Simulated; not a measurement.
**LaPt2 (Fd-3m): phonon-mediated transition temperature**

What Tc do the phonons of LaPt2 (Fd-3m) give, and how does it depend on μ*? The cell shown first is a relaxed one, from steps not shown here.

Main program and level: unnamed code; DFT PBEsol, scalar-relativistic, plane waves, PAW; PAW set soft_1.

## Step 1: The cell after earlier relaxation steps

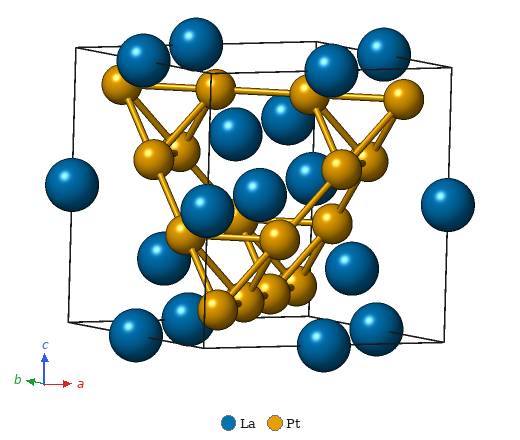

The cell as given, slightly off an axis (lanthanum blue, platinum orange). This picture shows the conventional cell, with its axes. Some periodic images of atoms are drawn too.

## Step 2: Resistivity: q 2×2×2, k 6×6×6, scattering 8×8×8

The run that gives the couplings also evaluates McMillan's and Allen and Dynes's formulas and, where asked, the Eliashberg equations, over a range of μ*.

File input.yaml:

```yaml
crystal:
  lattice:
    - [0.0, 3.8726465488, 3.8726465488]
    - [3.8726465488, 0.0, 3.8726465488]
    - [3.8726465488, 3.8726465488, 0.0]
  atoms:
    - { symbol: La, position: [0.0, 0.0, 0.0] }
    - { symbol: La, position: [0.25, 0.25, 0.25] }
    - { symbol: Pt, position: [0.625, 0.625, 0.625] }
    - { symbol: Pt, position: [0.125, 0.625, 0.625] }
    - { symbol: Pt, position: [0.625, 0.625, 0.125] }
    - { symbol: Pt, position: [0.625, 0.125, 0.625] }
kpoints:
  mp_grid: { grid: [6, 6, 6] }
hamiltonian:
  xc: pbesol
  pseudopotentials: { kind: paw, paw: { folder: soft_1 }, xc_functional: pbe }
scf:
  occupations: { method: methfessel_paxton, width: 0.2 }
output:
  eigenvalues: true
phonons:
  method: dfpt
  qmesh: [2, 2, 2]
  temperatures: { t_max: 1000, t_step: 50 }
  qpath:
    path:
      - [[0.0, 0.0, 0.0], [0.5, 0.0, 0.5], [0.625, 0.25, 0.625]]
      - [[0.375, 0.375, 0.75], [0.0, 0.0, 0.0], [0.5, 0.5, 0.5], [0.5, 0.25, 0.75], [0.5, 0.0, 0.5]]
    npoints: 10
  electrical_resistivity:
    mesh: [8, 8, 8]
    temperatures: [20.0, 50.0, 80.0, 100.0, 150.0, 200.0, 273.0, 300.0, 400.0, 500.0, 600.0, 800.0]
  superconductivity: { mesh: [8, 8, 8] }
```

The run is started by

```sh
$ dft run input.yaml --threads 8 --pin off --max-ram 20480MiB --backend cpu --events-out ev --progress --plain --runs-dir out
```

Numbers of over 12 decimals in the logs are rounded to 6 here.

The program printed:

```text
Warning: phonons: the dynamical matrix that this run interpolates holds no multipole term above the dipole-dipole one, and a site of this crystal is no centre of inversion, so its interpolated transverse optical and acoustic branches and sound speeds can stay off near Gamma, and the density of states and the thermodynamics with them. What a run solves at a wave vector of phonons.qpoints, Gamma apart, where the deck admits one, is free of this, and under fd what a larger phonons.supercell samples
Engine: dft, aarch64-unknown-linux-gnu
Pseudopotentials: kind: paw
Pseudopotential: La, paw, valence charge 11, recommended cutoff 420 eV (normal), soft_1/La.paw
Pseudopotential: Pt, paw, valence charge 18, recommended cutoff 420 eV (normal), soft_1/Pt.paw
Functional definition: PBEsol
  exchange = pbesol_x
  correlation = pbesol_c
Crystal: 6 atoms, lattice volume = 116.159 Å³
Basis set: ecut = 420 eV, 2229 PW (Γ), exchange–correlation on 80×80×80 points (8 copies of the dense FFT grid, shifted against one another)
Bands: 57, of which v1, the nominal top of the filled ones, is band 47 counted from 1 (46 counted from 0)
Symmetry: 48 space group operations
k-points: 16 of 216
Non-local potential: La, projectors of the file, l = 0: 3, l = 1: 2, l = 2: 2, l = 3: 3
Non-local potential: Pt, projectors of the file, l = 0: 3, l = 1: 2, l = 2: 2, l = 3: 1
PAW form: soft (Blöchl's): semilocal exchange-correlation on the pseudo side does not see the compensation charge
PAW frozen core: La, regenerated for the run's functional, and the local potential with it (the file was generated under x = pbe(κ = 0.804, μ = 0.219515), c = pbe(β = 0.066725))
PAW frozen core: Pt, regenerated for the run's functional, and the local potential with it (the file was generated under x = pbe(κ = 0.804, μ = 0.219515), c = pbe(β = 0.066725))
PAW one-centre angular grid: La, 590 points (default); XC on 64 Gauss nodes
PAW one-centre angular grid: Pt, 590 points (default); XC on 64 Gauss nodes
Initial density: superposition of atomic densities (chi_scale 0.1, normalization cell, long waves kept (reshape's long-wave potential 0.00 eV rms))
Initial wavefunctions: pseudopotential atomic-orbital guess
Functional: x = pbesol(κ = 0.804, μ = 0.123457), c = pbesol(β = 0.046)
SCF iter   1: F=—  HF=-61913.324580 eV  |F-HF|=—  |Δ(HF+E_count)|=         —  Δρ=6.94e-1  dr2=1.23e3  ethr=3.10e-3  ⟨swp⟩=4.2  Hψ=7160  notcnv=0
automatic band count: the SCF goes on with 67 bands, as 57 were too few: they end inside the smearing window of the response
preconditioner: auto → Kerker (q_TF=auto, 2.634 Å⁻¹)  [metal: Δε(μ)=0.005 eV  Ē_g=6.590 eV  σ=0.200 eV  W_gap=0.02  n_scr=26 (ndim 8)  ℏωp=26.2 eV  f_vac=0.000  D(μ)=41.07/eV (n_scr^D=964)]
SCF iter   2: F=—  HF=-61879.824362 eV  |F-HF|=—  |Δ(HF+E_count)|=    3.35e1  S|Δr|=    0.00e0  Δρ=3.29e-1  dr2=2.57e2  ethr=3.10e-3  ⟨swp⟩=2.9  Hψ=2286  notcnv=0  defer=58
SCF iter   3: F=—  HF=-61872.705421 eV  |F-HF|=—  |Δ(HF+E_count)|=    7.12e0  S|Δr|=    0.00e0  Δρ=9.85e-2  dr2=1.77e1  ethr=3.10e-3  ⟨swp⟩=3.2  Hψ=2151  notcnv=0  defer=25
SCF iter   4: F=—  HF=-61871.591055 eV  |F-HF|=—  |Δ(HF+E_count)|=    1.11e0  S|Δr|=    0.00e0  Δρ=4.76e-2  dr2=3.88e0  ethr=3.10e-3  ⟨swp⟩=3.1  Hψ=2145  notcnv=0  defer=19
SCF iter   5: F=—  HF=-61871.252464 eV  |F-HF|=—  |Δ(HF+E_count)|=   3.39e-1  S|Δr|=    0.00e0  Δρ=2.86e-2  dr2=1.36e0  ethr=3.10e-3  ⟨swp⟩=2.2  Hψ=1341  notcnv=0  defer=19
SCF iter   6: F=—  HF=-61870.942085 eV  |F-HF|=—  |Δ(HF+E_count)|=   3.10e-1  S|Δr|=    0.00e0  Δρ=7.12e-3  dr2=9.01e-2  ethr=1.44e-3  ⟨swp⟩=3.5  Hψ=2408  notcnv=0  defer=39
SCF iter   7: F=—  HF=-61870.920562 eV  |F-HF|=—  |Δ(HF+E_count)|=   2.15e-2  S|Δr|=    0.00e0  Δρ=2.86e-3  dr2=1.53e-2  ethr=9.58e-5  ⟨swp⟩=2.4  Hψ=1670  notcnv=0  defer=100
SCF iter   8: F=—  HF=-61870.916426 eV  |F-HF|=—  |Δ(HF+E_count)|=   4.14e-3  S|Δr|=    0.00e0  Δρ=5.45e-4  dr2=6.86e-4  ethr=1.62e-5  ⟨swp⟩=2.2  Hψ=1688  notcnv=0  defer=107
SCF iter   9: F=—  HF=-61870.916278 eV  |F-HF|=—  |Δ(HF+E_count)|=   1.48e-4  S|Δr|=    0.00e0  Δρ=1.79e-4  dr2=7.21e-5  ethr=7.30e-7  ⟨swp⟩=1.8  Hψ=1420  notcnv=0  defer=110
SCF iter  10: F=—  HF=-61870.916258 eV  |F-HF|=—  |Δ(HF+E_count)|=   1.98e-5  S|Δr|=    0.00e0  Δρ=6.50e-5  dr2=8.74e-6  ethr=7.67e-8  ⟨swp⟩=2.3  Hψ=1562  notcnv=0  defer=110
[...]
SCF 1 converged in 14 iterations: F = -61870.916265 eV  dr2 = 4.23e-13
  greatest PAW one-centre occupation: 1.000 electrons in one spin orbital (limit 2), on the Pt atom at site 5 (counted from 0), in its partial waves of l = 0
Initial density: read from a saved state, or passed on in memory by an earlier SCF of this step, an earlier step, the calling program or the single point that the run made first
[...]
eigensolver tolerance schedule: the retry pair's looser diagonalisation over-reported the residual by 3938554.13 of it (diagonalisation noise at an unbounded share of the residual, at the tolerance the schedule requests for it); recorded, not acted on — ethr = c·dr2/N_el stays at c = 1.0e-1
preconditioner: auto → Kerker (q_TF=auto, 2.634 Å⁻¹)  [metal: Δε(μ)=0.047 eV  Ē_g=7.770 eV  σ=0.200 eV  W_gap=0.20  n_scr=26 (ndim 8)  ℏωp=26.2 eV  f_vac=0.000  D(μ)=2.32/eV (n_scr^D=14)]
[...]
SCF 2 converged in 3 iterations: F = -61870.916265 eV  dr2 = 2.64e-12
phonons: the bands overlap, so this run is a metal and interpolates without the dipole-dipole term. If the crystal is really an insulator or semiconductor, its LO-TO splitting is missing
NSCF: frozen V_eff on 16 k-points
NSCF: frozen V_eff on 68 k-points
DFPT response loops at q = (0, 0, 0) (fractional): preconditioner auto → Kerker (q_TF=auto, 2.634 Å⁻¹) (partly filled bands, converged f_vac=0.000); β = 1.00, the filter's whole step (`scf.mixing.beta` (0.50) is not read by the response loops under this deck's `scf.mixing.preconditioner`; to damp them name `kerker` or `kerker_dos`, under which they read `scf.mixing.beta`, and type it under 1.00, their step now; both keys bind the ground state too); Broyden in place of MSR1
NSCF: frozen V_eff on 224 k-points
DFPT response loops at q = (0, 0, -0.5) (fractional): mixed as the last ones told, above
NSCF: frozen V_eff on 224 k-points
DFPT response loops at q = (0, -0.5, -0.5) (fractional): mixed as the last ones told, above
Bands: 67, of which v1, the nominal top of the filled ones, is band 47 counted from 1 (46 counted from 0)
[...]
500.00      4.8312e1              no      4.8312e1      4.8312e1      4.8312e1        5.1742e1          4.6835e1
    600.00      5.9293e1              no      5.9293e1      5.9293e1      5.9293e1        6.4401e1          5.7531e1
    800.00      8.1448e1              no      8.1448e1      8.1448e1      8.1448e1        9.1359e1          7.9152e1
  mean free path at 20 K (of a tensor a third of its trace): 2476 nm by what each carries, 1907 by the Fermi surface alone
  Hall coefficient in a weak field at 20 K (a third of the trace): 1.746e-9 m³/C (how far it moves between the two finest meshes is not known); by each state's relaxation time: 1.762e-9 m³/C; by a constant relaxation time: 1.279e-9 m³/C
  mean free path at 50 K (of a tensor a third of its trace): 141 nm by what each carries, 124 by the Fermi surface alone
  Hall coefficient in a weak field at 50 K (a third of the trace): 1.375e-9 m³/C (how far it moves between the two finest meshes is not known); by each state's relaxation time: 1.377e-9 m³/C; by a constant relaxation time: 1.279e-9 m³/C
  mean free path at 80 K (of a tensor a third of its trace): 60.2 nm by what each carries, 55.4 by the Fermi surface alone
  Hall coefficient in a weak field at 80 K (a third of the trace): 1.306e-9 m³/C (how far it moves between the two finest meshes is not known); by each state's relaxation time: 1.309e-9 m³/C; by a constant relaxation time: 1.285e-9 m³/C
  mean free path at 100 K (of a tensor a third of its trace): 43.8 nm by what each carries, 40.7 by the Fermi surface alone
  Hall coefficient in a weak field at 100 K (a third of the trace): 1.296e-9 m³/C (how far it moves between the two finest meshes is not known); by each state's relaxation time: 1.298e-9 m³/C; by a constant relaxation time: 1.288e-9 m³/C
  mean free path at 150 K (of a tensor a third of its trace): 26.6 nm by what each carries, 24.7 by the Fermi surface alone
  Hall coefficient in a weak field at 150 K (a third of the trace): 1.297e-9 m³/C (how far it moves between the two finest meshes is not known); by each state's relaxation time: 1.299e-9 m³/C; by a constant relaxation time: 1.290e-9 m³/C
  mean free path at 200 K (of a tensor a third of its trace): 19.1 nm by what each carries, 17.7 by the Fermi surface alone
  Hall coefficient in a weak field at 200 K (a third of the trace): 1.308e-9 m³/C (how far it moves between the two finest meshes is not known); by each state's relaxation time: 1.310e-9 m³/C; by a constant relaxation time: 1.291e-9 m³/C
  mean free path at 273 K (of a tensor a third of its trace): 13.5 nm by what each carries, 12.5 by the Fermi surface alone
  Hall coefficient in a weak field at 273 K (a third of the trace): 1.323e-9 m³/C (how far it moves between the two finest meshes is not known); by each state's relaxation time: 1.325e-9 m³/C; by a constant relaxation time: 1.289e-9 m³/C
  mean free path at 300 K (of a tensor a third of its trace): 12.1 nm by what each carries, 11.2 by the Fermi surface alone
  Hall coefficient in a weak field at 300 K (a third of the trace): 1.327e-9 m³/C (how far it moves between the two finest meshes is not known); by each state's relaxation time: 1.330e-9 m³/C; by a constant relaxation time: 1.288e-9 m³/C
  mean free path at 400 K (of a tensor a third of its trace): 8.71 nm by what each carries, 8.08 by the Fermi surface alone
  Hall coefficient in a weak field at 400 K (a third of the trace): 1.333e-9 m³/C (how far it moves between the two finest meshes is not known); by each state's relaxation time: 1.337e-9 m³/C; by a constant relaxation time: 1.275e-9 m³/C
  mean free path at 500 K (of a tensor a third of its trace): 6.76 nm by what each carries, 6.29 by the Fermi surface alone
  Hall coefficient in a weak field at 500 K (a third of the trace): 1.312e-9 m³/C (how far it moves between the two finest meshes is not known); by each state's relaxation time: 1.318e-9 m³/C; by a constant relaxation time: 1.247e-9 m³/C
  mean free path at 600 K (of a tensor a third of its trace): 5.49 nm by what each carries, 5.12 by the Fermi surface alone
  Hall coefficient in a weak field at 600 K (a third of the trace): 1.282e-9 m³/C (how far it moves between the two finest meshes is not known); by each state's relaxation time: 1.290e-9 m³/C; by a constant relaxation time: 1.199e-9 m³/C
  mean free path at 800 K (of a tensor a third of its trace): 3.97 nm by what each carries, 3.73 by the Fermi surface alone
  Hall coefficient in a weak field at 800 K (a third of the trace): 1.152e-9 m³/C (how far it moves between the two finest meshes is not known); by each state's relaxation time: 1.165e-9 m³/C; by a constant relaxation time: 1.056e-9 m³/C
  the resistivity times a path that all electrons share, by the Fermi surface of the deck's mesh alone (a third of the trace): 3.038e-15 Ω·m²
  not converged in the mesh (λ; λ_tr; the resistivity at 20 K by 7.88 %; the resistivity at 50 K by 93.51 %; the resistivity at 80 K by 63.92 %; the resistivity at 100 K by 52.81 %; the resistivity at 150 K by 51.49 %; the resistivity at 200 K by 43.93 %; the resistivity at 273 K by 34.13 %; the resistivity at 300 K by 34.37 %; the resistivity at 400 K by 23.00 %; the resistivity at 500 K by 17.82 %; the resistivity  [...]
  vibrations of 8 cells: unjudged by the run; compare a larger repeat
  the changes of the potential over all sites missed a rigid shift's by 0.00 % (the site terms' by 0.03 %)
  at the force constants' own smearing the fine mesh and the k-points of their solves give squared frequencies that differ by 12.0 % of the larger at the most, at (0, 0, 0)
--- Superconductivity: potentials and phonons of a 2×2×2 supercell ---
           mesh         λ    ħω_log (meV)  μ* declared at (meV)
          8×8×8    0.1717          10.122               11.586
          4×4×4   14.2543          14.428               14.820
  λ by the species' shares of the modes' patterns: La 0.0705, Pt 0.1012
  with the Fermi level up to 25.8 meV (the hardest mode) off, states and modes as they are: density of states 0.6885 to 0.8664 /eV of one spin and cell, λ 0.1509 to 0.1894
  transition temperature on the deck's mesh (K), isotropic and anisotropic, restricted to the Fermi surface (FSR) and over the full bandwidth (FBW), and the last with the density of states resolved in a narrower window:
        μ*   McMillan   Allen–Dynes      iso. FSR      iso. FBW    aniso. FSR    aniso. FBW  narrow window
      0.08      0.000         0.000    none_found    none_found    none_found    none_found     none_found
      0.10      0.000         0.000    none_found    none_found    none_found    none_found     none_found
      0.12      0.000         0.000    none_found    none_found    none_found    none_found     none_found
      0.13      0.000         0.000    none_found    none_found    none_found    none_found     none_found
      0.14      0.000         0.000    none_found    none_found    none_found    none_found     none_found
      0.16          -             -    none_found    none_found    none_found    none_found     none_found
      0.20          -             -    none_found    none_found    none_found    none_found     none_found
  none_found: no transition down to 0.1 K
  isotope coefficients −∂ln Tc/∂ln M under μ* = 0.13, the force constants as they are, of the isotropic transitions restricted to the Fermi surface and over the full bandwidth: La - and -, Pt - and -
  not converged in the mesh (λ, the transition temperature): between neighbouring meshes, the two finest first, λ moves by 8201.69 % and the anisotropic transition temperature over the full bandwidth at μ* = 0.13 by (not known); converged means that the two finest part by at most 2.00 % and 5.00 %
  vibrations of 8 cells: unjudged by the run; compare a larger repeat
  the changes of the potential over all sites missed a rigid shift's by 0.00 % (the site terms' by 0.03 %)
  at the force constants' own smearing the fine mesh and the k-points of their solves give squared frequencies that differ by 12.0 % of the larger at the most, at (0, 0, 0)
[key lines of the parts left out:]
SCF converged after 14 iterations
Free energy (F): -61870.916265 eV
Fermi energy:    19.487902 eV
```

Run time: 6.7 min. Hardware: 8 threads of Arm Neoverse V1, shared host; peak memory 8.4 GiB; 50 min of CPU time.

Reading the cycles: dr2 is the Hartree energy of the density residual (eV), the measure of convergence; HF is the Harris–Foulkes estimate of the energy, which meets the free energy F at convergence.

This step gave:

| Quantity | Value |
| --- | --- |
| volume per atom | 19.36 Å³/atom |
| metallic on mesh | yes |
| gap on the k-mesh | 0 eV |
| zero point energy | 0.1182 eV/cell |
| share of imaginary modes in the plain interpolation between solved wavevectors | 0 |
| highest frequency, solved or plainly interpolated | 207.9 cm⁻¹ |
| Debye temperature (second moment) | 212 K |
| resistivity at 300 K | 27.15 μΩ cm |
| coupling constant λ | 0.1717 |
| density of states at the Fermi level | 0.7838 states/eV a spin and cell |
| log mean phonon energy ħω_log | 10.12 meV |
| transport coupling constant λ_tr | 0.1765, 0.1765, 0.1765 (xx, yy, zz) |
| Drude plasma energy | 2.847, 2.847, 2.847 eV (xx, yy, zz) |
| resistivity times mean free path | 30.38, 30.38, 30.38 × 10⁻¹⁶ Ω m² (xx, yy, zz) |
| second-moment phonon energy ħω₂ | 11.59 meV |

An empty cell: under 1 mK by a formula, or no transition down to the floor of the Eliashberg search. Transition temperatures:

```csv
μ*,McMillan Tc (K),Allen–Dynes Tc (K)
0.08,-,-
0.1,-,-
0.12,-,-
0.13,-,-
0.14,-,-
0.16,-,-
0.2,-,-
```

[end of part 1 of 2]

[Logs are printed without paths, hosts, clocks, repeated set-up lines and the standing remarks that a program may print on its own settings, such as how far it seeks lower states.]

[Hosts, paths, dates, database ids (printed as entryN), source tags and the programs' standing remarks are cut or masked in the printed files.]
